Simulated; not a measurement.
Ga₆HN₆: geometry relaxation (part 1 of 4)

The run: geometry relaxation of Ga₆HN₆ (slab, 13 atoms in the cell). Method and program: DFT LDA, scalar-relativistic, plane waves, PAW, spin-polarised.

The structure derives from an entry of the Crystallography Open Database. The input holds or restrains some coordinates. Forces given for the steps count only the free coordinates.

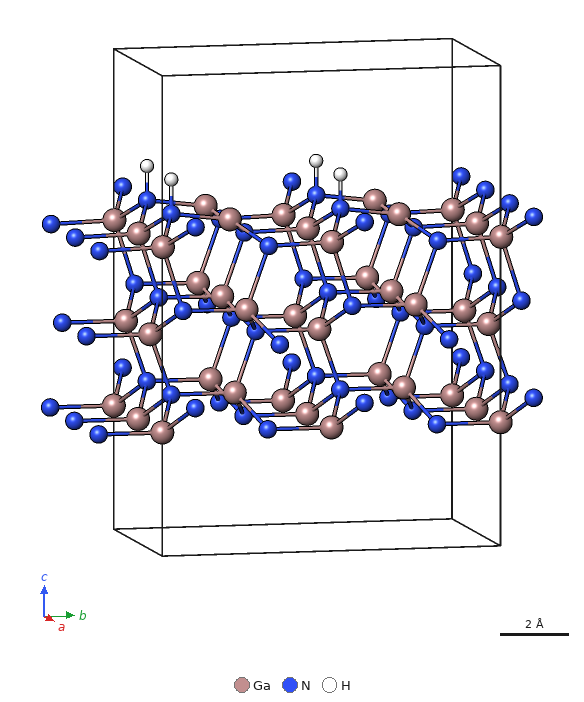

Fig. 1: The structure as given in the input (ball-and-stick view of the 2 × 2 repeat of the cell, with the vacuum cut short, seen slightly off an axis; bonded neighbours outside the cell are drawn too). An atom can appear more than once, as a periodic image.

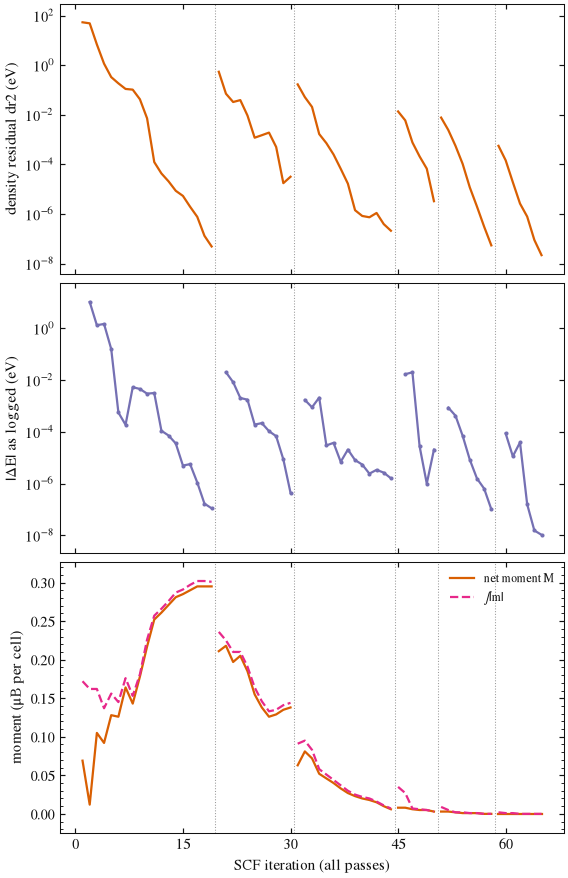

Fig. 2: Convergence of the self-consistent field: density residual dr2, size of the energy change and magnetic moment against the SCF iteration. The dotted lines part the SCF passes of the relaxation: geometry steps, rejected trials and re-solves on a re-selected basis. The 6 passes take 6 to 19 iterations each, 65 in all. The net moment goes from 0.1 to 0.0 μB per cell, and ∫|m| falls to zero.

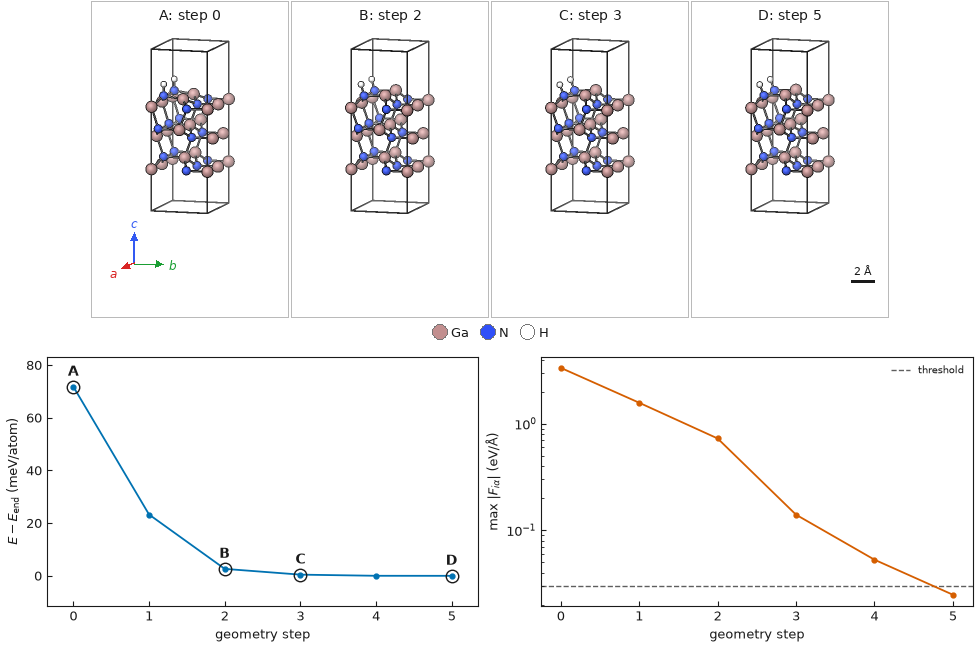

Fig. 3: Frames of the restrained relaxation (ball-and-stick view of the 2 × 1 repeat of the cell, with the vacuum cut short, seen slightly off an axis) above the curves, on which the letters mark them (the first geometry is step 0 here and step 1 in the log).

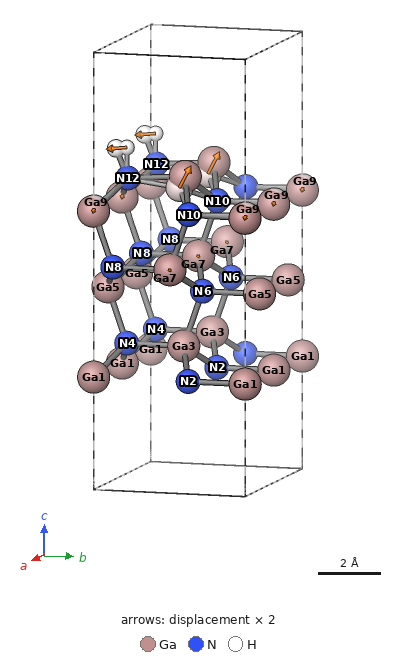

Fig. 4: Start (faint) and end (solid) with the displacements as orange arrows, magnified 2 times (ball-and-stick view of the 2 × 1 repeat of the cell, with the vacuum cut short, seen slightly off an axis). The energy falls by 71.8 meV per atom in 5 geometry steps. Largest force component: 3.3 eV/Å at the start, 0.025 eV/Å at the end. The atom that moves furthest is Ga11 (0.43 Å). Largest moves by element: Ga 0.43 Å, H 0.37 Å, N 0.03 Å. The cell doesn't change. Distances before and after: Ga11–N12 1.794 → 1.961 Å, N8–Ga9 2.016 → 1.922 Å, N10–Ga11 1.876 → 1.957 Å, Ga9–N12 1.864 → 1.930 Å. Among the angles that change: Ga7–N10–Ga11 99.4° → 112.5°, N10–Ga11–N12 118.0° → 105.5°, Ga11–N12–H13 97.1° → 108.2°. (Atoms are counted from 1 in the order of the input.)

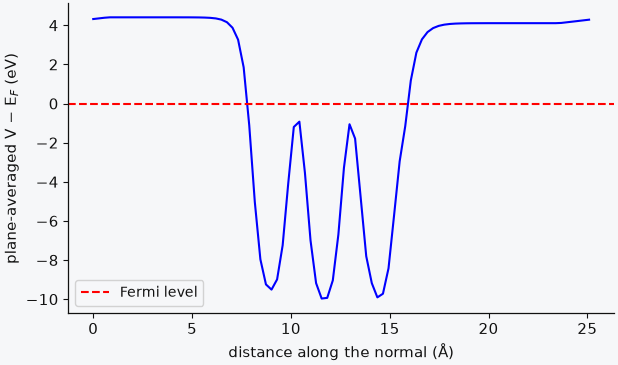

Fig. 5: Plane average of the electrostatic potential energy of an electron across the cell, from the Fermi level. The vacuum level lies 4.11 eV above the Fermi level on the upper side and 4.41 eV on the lower.

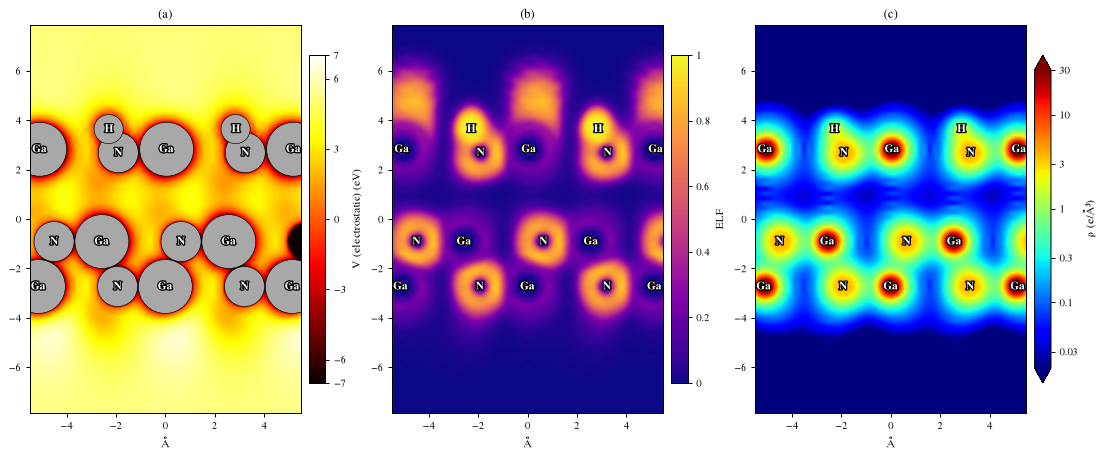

Fig. 6: (a) electrostatic potential (local pseudopotential plus Hartree) felt by an electron; (b) electron localisation function; (c) valence charge density (pseudo) on the (100) plane of the calculation cell, a cut from vacuum to vacuum. Grey discs, where drawn, cover atomic cores. The section cuts through Ga, N and H sites. N–H (1.03 Å): ρ at the midpoint is about 2.8 e/Å³; the ELF climbs to about 1 towards the hydrogen, as it does in any bond to H; a covalent bond by its length. Ga–N (1.93 Å): ρ is about 0.77 e/Å³ halfway; the ELF is about 0.45 at the midpoint. Ga–N (1.93 Å): the density is about 0.77 e/Å³ at the midpoint; the ELF is about 0.45 at the midpoint. The density dies away to nearly zero in the vacuum. Core electrons are frozen (PAW), so the fields are smoothed inside the atomic spheres.

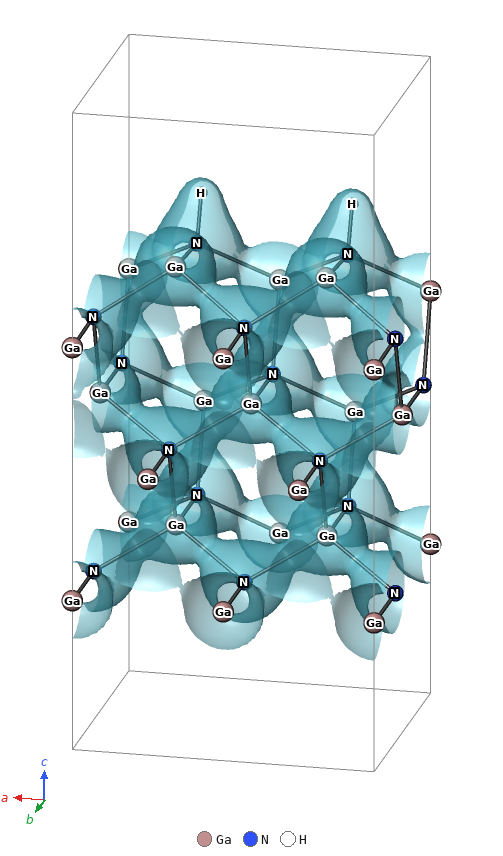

Fig. 7: Isosurface of the valence pseudo-density at 0.6 e/Å³ (cyan), seen at an oblique angle. Sticks mark near contacts. At this value the density is joined into sheets; it holds about 80 % of the electrons treated as valence (semicore included). On the grid the lowest density along these lines, outside the cores, is 2.1 e/Å³ (N–H, 1.03 Å), 0.77 e/Å³ (Ga–N, 1.91 Å) and 0.72 e/Å³ (Ga–N, 1.96 Å).

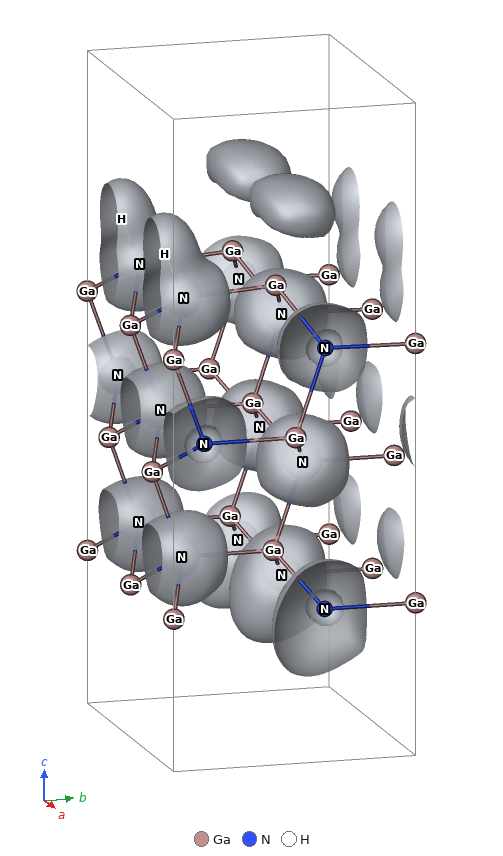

Fig. 8: Isosurface of the electron localisation function at 0.6 (grey), seen slightly off an axis. Core shells and regions of very low density are left out. Sticks mark near contacts. Values along the shortest contacts: N–H (1.03 Å): the ELF climbs to about 1 towards the hydrogen; a covalent bond by its length. Ga–N (1.91 Å): the ELF is about 0.50 at the midpoint.

The input and output of the run follow.

## The input
```yaml
crystal:
  lattice:
    - [3.1518084796, 0.0, 0.0]
    - [0.0, 5.1384146542, 0.0]
    - [0.0, 0.0, 25.3689411595]
  atoms:
    - { symbol: Ga, position: [0.0, 0.0007033889, 0.3350553713] }
    - { symbol: "N", position: [0.0, 0.6242966111, 0.3350553713] }
    - { symbol: Ga, position: [0.5, 0.5007033889, 0.3709200427] }
    - { symbol: "N", position: [0.5, 0.1242966111, 0.3709200427] }
    - { symbol: Ga, position: [0.5, 0.0007033889, 0.4426493853] }
    - { symbol: "N", position: [0.5, 0.6242966111, 0.4426493853] }
    - { symbol: Ga, position: [0.0, 0.4983418316, 0.476354344] }
    - { symbol: "N", position: [0.0, 0.1234203549, 0.4772880425] }
    - { symbol: Ga, position: [0.0, 0.004238171, 0.5530117202] }
    - { symbol: "N", position: [0.0, 0.6298729018, 0.5506603759] }
    - { symbol: Ga, position: [0.5, 0.4718826097, 0.5748996638] }
    - { symbol: "N", position: [0.5, 0.1254097116, 0.5836370252] }
    - { symbol: H, position: [0.5, 0.1254097116, 0.6238436698], spin: 1.0 }
basis:
  ecutwfc: 420
kpoints:
  mp_grid: { grid: [8, 5, 1] }
hamiltonian:
  xc: lda
scf:
  occupations: { method: gaussian, width: 0.05 }
output:
  forces: true
  eigenvalues: true
  populations: true
  write_density: true
  write_potential: true
  elf: true
  volumetric_format: npy
magnetization:
  spin_polarized: true
relax:
  adjacent_minimum: "off"
  f_tol: 0.03
  max_steps: 70
  constraints: [{ sites: [0, 1, 2, 3, 4, 5] }]
efield:
  axis: 3
  dipole_correction: true
```

Launch command:
```bash
dft run input.yaml --threads 2 --pin off --max-ram 5120MiB --backend cpu --events-out ev --progress --plain --runs-dir out
```

## Log
```
Engine: dft, x86_64-unknown-linux-gnu
Pseudopotentials: kind: paw
Pseudopotential: Ga, paw, valence charge 13, recommended cutoff 420 eV (normal), Ga.paw
Pseudopotential: N, paw, valence charge 5, recommended cutoff 420 eV (normal), N.paw
Pseudopotential: H, paw, valence charge 1, recommended cutoff 420 eV (normal), H.paw
Functional definition: SPW92
  exchange = slater_x
  correlation = pw_c
Crystal: 13 atoms, lattice volume = 410.858 Å³
Basis set: ecut = 420 eV, 8035 PW (Γ)
Bands: 68, of which v1, the nominal top of the filled ones, is band 55 counted from 1 (54 counted from 0)
Symmetry: 2 space group operations
k-points: 15 of 40 (time reversal used)
Non-local potential: Ga, projectors of the file, l = 0: 2, l = 1: 2, l = 2: 3, l = 3: 1
Non-local potential: N, projectors of the file, l = 0: 2, l = 1: 2, l = 2: 1
Non-local potential: H, projectors of the file, l = 0: 2, l = 1: 1
PAW form: soft (Blöchl's): semilocal exchange-correlation on the pseudo side does not see the compensation charge
PAW frozen core: Ga, regenerated for the run's functional, and the local potential with it (the file was generated under x = pbe(κ = 0.804, μ = 0.2195149727645171), c = pbe(β = 0.06672455060314922))
PAW frozen core: N, regenerated for the run's functional, and the local potential with it (the file was generated under x = pbe(κ = 0.804, μ = 0.2195149727645171), c = pbe(β = 0.06672455060314922))
PAW one-centre angular grid: Ga, 590 points (default); XC on 64 Gauss nodes
PAW one-centre angular grid: N, 110 points (default); XC on 64 Gauss nodes
PAW one-centre angular grid: H, 110 points (default); XC on 64 Gauss nodes
Initial density: superposition of atomic densities (neutral atoms: chi_scale 0, normalization atom)
Starting moments: Σ|m| = 1 μB on 1 of 13 sites
Initial wavefunctions: pseudopotential atomic-orbital guess
Functional: x = slater, c = lda
```

Timing: the LDA relaxation behind this (13 atoms in its input) took 4.3 min of wall time on 2 threads of Intel Xeon 6975P-C (Granite Rapids), with a peak memory of 1.2 GiB. The host was shared, so the time is rough. The program was a development build.
